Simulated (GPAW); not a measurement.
# TiS₂: how losses change with momentum transfer

TiS₂ in the trigonal space group P3̄m1; a = 3.412 Å and c = 5.695 Å. GPAW computed the loss function with PBE in the random-phase approximation, with local fields, on 12 × 12 × 6 k-points and with Lorentzian lines of 0.30 eV full width. Each curve belongs to one momentum that the fast electron hands over, and is widened by a Gaussian of 0.8 eV, much as a spectrometer would do.

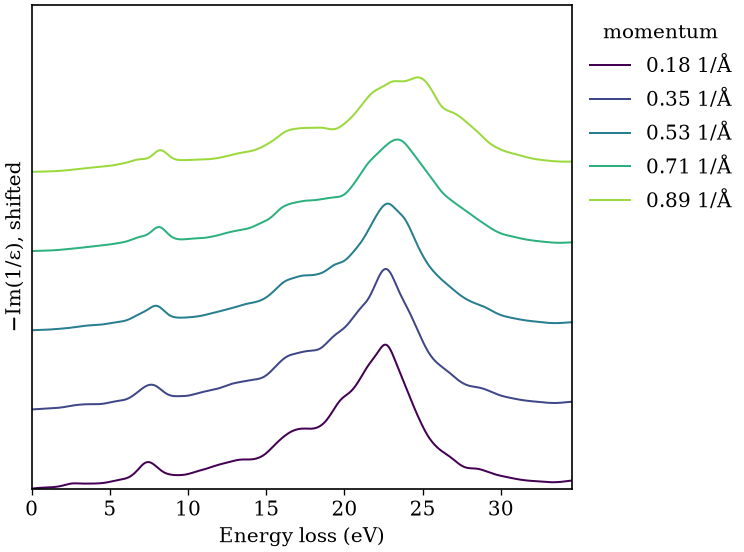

| momentum (1/Å) | highest point (eV) | its height |
| --- | --- | --- |
| 0.18 | 22.6 | 2.62 |
| 0.35 | 22.7 | 2.55 |
| 0.53 | 22.8 | 2.30 |
| 0.71 | 23.4 | 2.03 |
| 0.89 | 24.7 | 1.72 |

The highest point moves up with momentum, from 22.6 to 24.7 eV. Such a step can come from weight that passes from one maximum to another, rather than from one excitation that shifts. A lower peak shifts from 7.4 to 8.2 eV. All momenta lie at a right angle to the main axis.

Small ripples in the curves can come from the mesh.

Measured cost of this study's runs, whether or not they are used above (GPAW, PBE, TiS2, 3 atoms, cutoff 500 eV), all on 1 thread of Arm Neoverse V1, shared host:

| run | k-mesh | local-field cutoff | wall time |
| --- | --- | --- | --- |
| SCF | 9×9×4 | – | 24 s |
| states at fixed density | 12×12×6 | – | 3.6 min |
| loss spectrum | 12×12×6 | 50 eV | 5.5 min |

Each time is that of one step. Some steps read the files of earlier runs, which need not all be listed here.
